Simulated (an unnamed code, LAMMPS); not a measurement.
## Liquid 68SiO2-14MgO-18Li2O (mol %) at 2000 K (160 atoms): a reference run and its variants

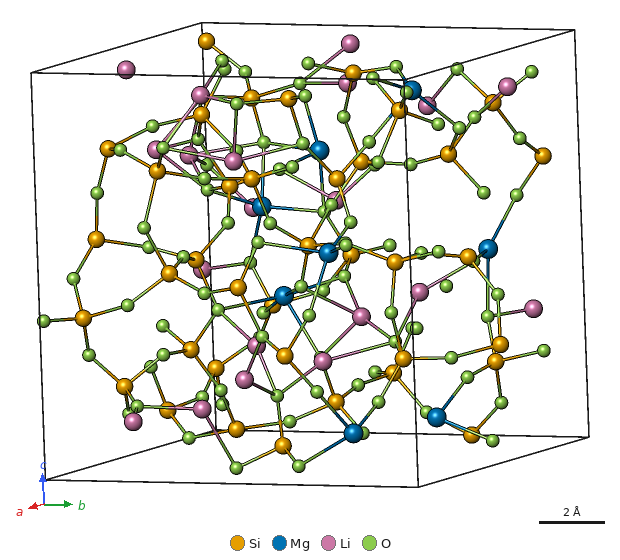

The cell (silicon orange, magnesium blue, lithium pink, oxygen green). Bonds to atoms that aren't drawn are left out. Some periodic images of atoms are drawn too.

Density of this cell: 2.33 g/cm³. The cell holds 160 atoms: 38 Si, 8 Mg, 20 Li and 94 O. Its edges and angles: a = 12.739 Å, b = 12.739 Å, c = 12.739 Å, α = 90.0°, β = 90.0°, γ = 90.0°. 160 atoms (38 Si, 8 Mg, 20 Li, 94 O) placed at random at 2.33 g/cm³, melted at 4000 K for 10 ps at fixed volume with the Morse and Coulomb pair potential with partial charges (Pedone, Malavasi, Menziani, Cormack and Segre, J. Phys. Chem. B 110, 11780 (2006)). Snapshot at the end of a hold of 10 ps at 2000 K and fixed volume.

Geometry: as in the input.

Reference run: Kohn-Sham DFT, PBE, PAW (set soft_2), plane waves (unnamed code), cutoff 420 eV, Γ point, fixed occupations.

- r.m.s. force component: 2.975 eV/Å
- pressure: 6.062 GPa
- gap (highest filled to lowest empty level): 1.619 eV
- SCF cycles: 11
- time: 15 s on 8 threads of Intel Xeon 6975P-C (Granite Rapids), shared host

**Question.** The same geometry is run again with each of these changes. How far do the results move, and how long does each run take?
- support functions low
- own harder PAW set (930 eV)
- r2SCAN+rVV10 (500 eV)
- cutoff 200 eV

Each row is set against the plane-wave reference (Kohn-Sham DFT, PBE, PAW (set soft_2), plane waves; r.m.s. force component 2.98 eV/Å). Energies are set beside the reference only for runs with its functional, potentials and electron count. The program adds a Pulay correction for the finite basis to its stress, so pressure follows the cutoff otherwise than in a code without one. Times are for 8 threads of Intel Xeon 6975P-C (Granite Rapids), shared host. The reference's time includes ELF and grids, which some other runs skip.

```tsv
run	Δ force, r.m.s. (meV/Å)	share of r.m.s. force (%)	Δ energy (meV/atom)	Δ pressure (GPa)	Δ gap (eV)	cycles	time	host memory (GiB)
reference	-	-	-	-	-	11	15 s	3.4
support functions low	0.817	0.0275	-4.32	0.0056	0.001	14	69 s	4.7
own harder PAW set (930 eV)	12.7	0.428	-	-0.0625	8.0e-4	14	52 s	10
r2SCAN+rVV10 (500 eV)	150	5.04	-	-4.90	0.456	11	83 s	8.2
cutoff 200 eV	482	16.2	4085	0.904	-0.162	12	7.1 s	1.5
```

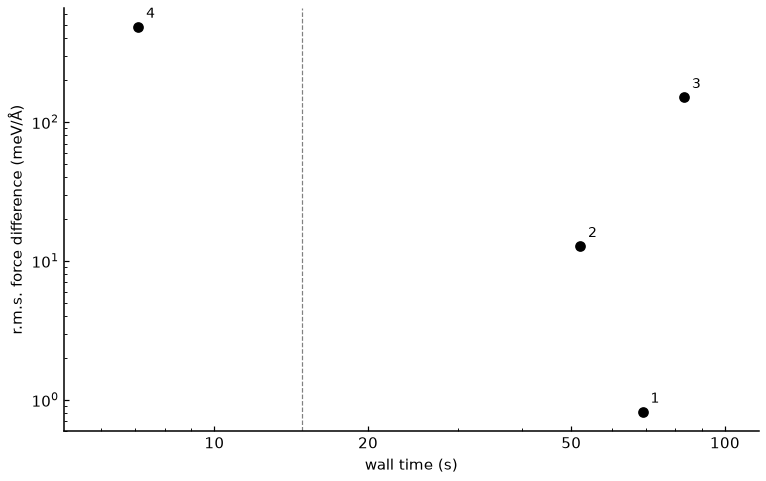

Force difference from the reference against wall time; the dashed line marks the reference's time. Points: 1 support functions low; 2 own harder PAW set (930 eV); 3 r2SCAN+rVV10 (500 eV); 4 cutoff 200 eV.

Among the changes of functional, dispersion, potentials or spin set against this reference, r2SCAN+rVV10 (500 eV) moves the forces most, by 150 meV/Å r.m.s. (5.0 %). Among numerical settings the force difference runs from 0.82 meV/Å (support functions low) to 482 meV/Å (cutoff 200 eV). At 160 atoms the run with support functions low takes roughly 4.7 times the time of plane waves (whose run also made extra analyses, so the like-for-like ratio is larger), in 14 SCF cycles against 11. Differences between support functions and plane waves include what basis error the plane-wave run still has. 

[Logs are printed without paths, hosts, clocks, repeated set-up lines and the standing remarks that a program may print on its own settings, such as how far it seeks lower states.]

[Hosts, paths, dates, database ids (printed as entryN), source tags and the programs' standing remarks are cut or masked in the printed files.]
